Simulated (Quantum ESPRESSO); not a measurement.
## CaSe (Fm-3m): the LO frequency by hand

Aim: work out the LO frequency and the static dielectric constant of CaSe (Fm-3m) from one linear-response run, then check them.

Method: DFT LDA, scalar-relativistic, plane waves, GBRV ultrasoft pseudopotentials, in Quantum ESPRESSO 7.5.

The database entry behind the starting cell differs from later determinations by our own check (0.1 to 0.3 % short, probably kX units), so it need not match the best structure at ambient conditions.

### 1. The relaxed structure

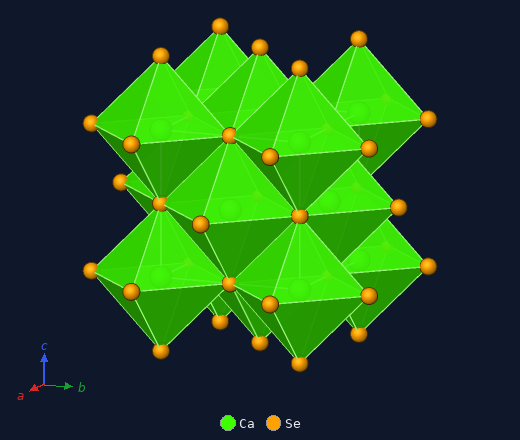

Start, viewed slightly off an axis; calcium green, selenium orange. This picture shows the conventional cell, with its axes. Some periodic images of atoms are drawn too.

Coordinates:

```
Ca Se
1.0
     0.00000    2.89565    2.89565
     2.89565    0.00000    2.89565
     2.89565    2.89565    0.00000
Ca Se
1 1
Direct
  0.00000 0.00000 0.00000
  0.50000 0.50000 0.50000
```

This is the cell after its relaxation at this level of theory, not the database cell from which that began.

### 2. What the response run gave

A linear-response run on the relaxed cell, with the response to an electric field; only its zone-centre results are used. Cutoff 40 Ry, k mesh 8×8×8.

Output:

```text
[banners, grids, parts of the stress and lines that vanish by symmetry left out]
Program PHONON v.7.5
     Reading xml data from directory:

[...]
Exchange-correlation= PZ
                           (   1   1   0   0   0   0   0)
[...]
kinetic-energy cut-off    =      40.0000  Ry
     charge density cut-off    =     240.0000  Ry
     convergence threshold     =      1.0E-18
[...]
Exchange-correlation= PZ
                           (   1   1   0   0   0   0   0)
[...]
q = (   0.0000000   0.0000000   0.0000000 )
     49 Sym.Ops. (with q -> -q+G )
     G cutoff =  364.0578  (  20539 G-vectors)     FFT grid: ( 40, 40, 40)
     G cutoff =  242.7052  (  11191 G-vectors)  smooth grid: ( 32, 32, 32)
     number of k points=    29
[...]
Mode symmetry, O_h (m-3m)  point group:
[...]
Dielectric constant
[...]
End of electric fields calculation
          Dielectric constant in cartesian axis
          (       6.080290250      -0.000000000      -0.000000000 )
          (       0.000000000       6.080290250      -0.000000000 )
          (      -0.000000000      -0.000000000       6.080290250 )
          Effective charges (d Force / dE) in cartesian axis without acoustic sum rule applied (asr)
           atom    1  Ca    Mean Z*:        2.35372
      Ex  (        2.35372       -0.00000        0.00000 )
      Ey  (       -0.00000        2.35372       -0.00000 )
      Ez  (        0.00000        0.00000        2.35372 )
           atom    2  Se    Mean Z*:       -2.36168
      Ex  (       -2.36168        0.00000        0.00000 )
      Ey  (        0.00000       -2.36168       -0.00000 )
      Ez  (        0.00000       -0.00000       -2.36168 )
          Effective charges Sum: Mean:       -0.00796
[...]
Effective charges (d Force / dE) in cartesian axis with asr applied:
           atom    1  Ca    Mean Z*:        2.35770
[...]
atom    2  Se    Mean Z*:       -2.35770
[...]
Representation #   1 modes #   1   2   3
[...]
End of self-consistent calculation
     Convergence has been achieved
     Representation #   2 modes #   4   5   6
[...]
End of self-consistent calculation
     Convergence has been achieved
[...]
Dielectric constant in cartesian axis
          (       6.080290250      -0.000000000      -0.000000000 )
          (       0.000000000       6.080290250      -0.000000000 )
          (      -0.000000000      -0.000000000       6.080290250 )
          Effective charges (d Force / dE) in cartesian axis without acoustic sum rule applied (asr)
           atom    1  Ca    Mean Z*:        2.35372
      Ex  (        2.35372       -0.00000        0.00000 )
      Ey  (       -0.00000        2.35372       -0.00000 )
      Ez  (        0.00000        0.00000        2.35372 )
           atom    2  Se    Mean Z*:       -2.36168
      Ex  (       -2.36168        0.00000        0.00000 )
      Ey  (        0.00000       -2.36168       -0.00000 )
      Ez  (        0.00000       -0.00000       -2.36168 )
          Effective charges Sum: Mean:       -0.00796
[...]
Effective charges (d Force / dE) in cartesian axis with asr applied:
           atom    1  Ca    Mean Z*:        2.35770
[...]
atom    2  Se    Mean Z*:       -2.35770
[...]
q = (    0.000000000   0.000000000   0.000000000 )
[...]
freq (    1) =      -0.248562 [THz] =      -8.291134 [cm-1]
     freq (    2) =      -0.248562 [THz] =      -8.291134 [cm-1]
     freq (    3) =      -0.248562 [THz] =      -8.291134 [cm-1]
     freq (    4) =       5.745479 [THz] =     191.648564 [cm-1]
     freq (    5) =       5.745479 [THz] =     191.648564 [cm-1]
     freq (    6) =       5.745479 [THz] =     191.648564 [cm-1]
[...]
Mode symmetry, O_h (m-3m)  point group:
     freq (   1-   3) =         -8.3  [cm-1]   --> T_1u G_15  G_4- I
     freq (   4-   6) =        191.6  [cm-1]   --> T_1u G_15  G_4- I

   JOB DONE.
```

| quantity | value |
| --- | --- |
| cell volume Ω (Å³) | 48.559 |
| mass of Ca (u) | 40.078 |
| mass of Se (u) | 78.971 |
| Born charge of Ca, raw (e) | 2.354 |
| Born charge of Se, raw (e) | -2.362 |
| ε∞ | 6.080 |
| ω(TO) after the sum rule (cm⁻¹) | 191.9 |

### 3. The calculation

The charges must sum to zero over the cell; taking off their mean, -0.004 e, leaves Z* = 2.358 e on Ca. In the polar mode Ca moves against Se, so the reduced mass is μ = 40.08 × 78.97 / 119.05 = 26.586 u.

A longitudinal wave builds up a field that adds to the restoring force: ω(LO)² = ω(TO)² + 4π Z*² / (μ Ω ε∞), in Hartree atomic units. With μ = 48463 electron masses and Ω = 327.69 bohr³ the second term is 7.2342e-07 Ha², or 34847 cm⁻² (1 Ha = 219474.6 cm⁻¹).

So ω(LO) = √(36818 + 34847) = 267.7 cm⁻¹, and by the Lyddane-Sachs-Teller relation ε₀ = ε∞ (ω(LO)/ω(TO))² = 11.84.

### 4. Check against the program

The analysis program adds the same non-analytic term to the full matrix, here for q along (1 0 0).

Output:

```text
[banner, memory and clock lines left out]
Program DYNMAT v.7.5

     Reading Dynamical Matrix from file g.dyn
     ...Force constants read
     ...epsilon and Z* read

     Polarizability (A^3 units)
     multiply by 0.371274 for Clausius-Mossotti correction
        19.631127    0.000000   -0.000000
        -0.000000   19.631127   -0.000000
        -0.000000   -0.000000   19.631127

     IR activities are in (D/A)^2/amu units

# mode   [cm-1]    [THz]      IR
    1     -0.00   -0.0000    0.0000
    2     -0.00   -0.0000    0.0000
    3      0.00    0.0000    0.0000
    4    191.88    5.7524    4.8239
    5    191.88    5.7524    4.8239
    6    267.70    8.0255    4.8239
```

ε₀ comes from the program's run without a direction of q.

| quantity | by hand | program |
| --- | --- | --- |
| ω(LO) (cm⁻¹) | 267.7 | 267.7 |
| ε₀ | 11.84 | 11.84 |

### 5. What came out

```json
{
  "TO mode": "191.9 cm⁻¹",
  "LO mode": "267.7 cm⁻¹",
  "static dielectric constant": "11.84"
}
```

**Reading.** The LO mode of CaSe (Fm-3m) lies at 268 cm⁻¹, 76 cm⁻¹ above the TO mode; the formula meets the program within 0.1 cm⁻¹, as it must for a cubic crystal with one polar mode. ω(LO)² − ω(TO)² goes with Z*²/ε∞: an error of 5 % in ε∞ would move the LO mode by 3.1 cm⁻¹, and semilocal functionals tend to overestimate ε∞. These are harmonic values at zero temperature, at the volume of this functional, for the structure held cubic; stability elsewhere in the zone is no part of this calculation.

Measured cost of this study's runs, whether or not they are used above (LDA, CaSe, 2 atoms, k-mesh 8×8×8, cutoff 40 Ry), on shared hosts:

| program | run | hardware | runs | wall time |
| --- | --- | --- | --- | --- |
| Quantum ESPRESSO's pw.x | SCF | 4 MPI ranks of Arm Neoverse V1 | 1 | 4.5 s |
| Quantum ESPRESSO's ph.x | phonons by linear response | 4 MPI ranks of Arm Neoverse V1 | 1 | 61 s |
| Quantum ESPRESSO's dynmat.x | zone-centre modes, IR and Raman | 1 thread of Arm Neoverse V1 | 2 | 0.46 s each |

Each time is that of one step. Some steps read the files of earlier runs, which need not all be listed here.

[Host names and launcher messages were left out of these logs when they were recorded.]

[Logs are printed without paths, hosts, clocks, repeated set-up lines and the standing remarks that a program may print on its own settings, such as how far it seeks lower states.]

[Hosts, paths, dates, database ids (printed as entryN), source tags and the programs' standing remarks are cut or masked in the printed files.]
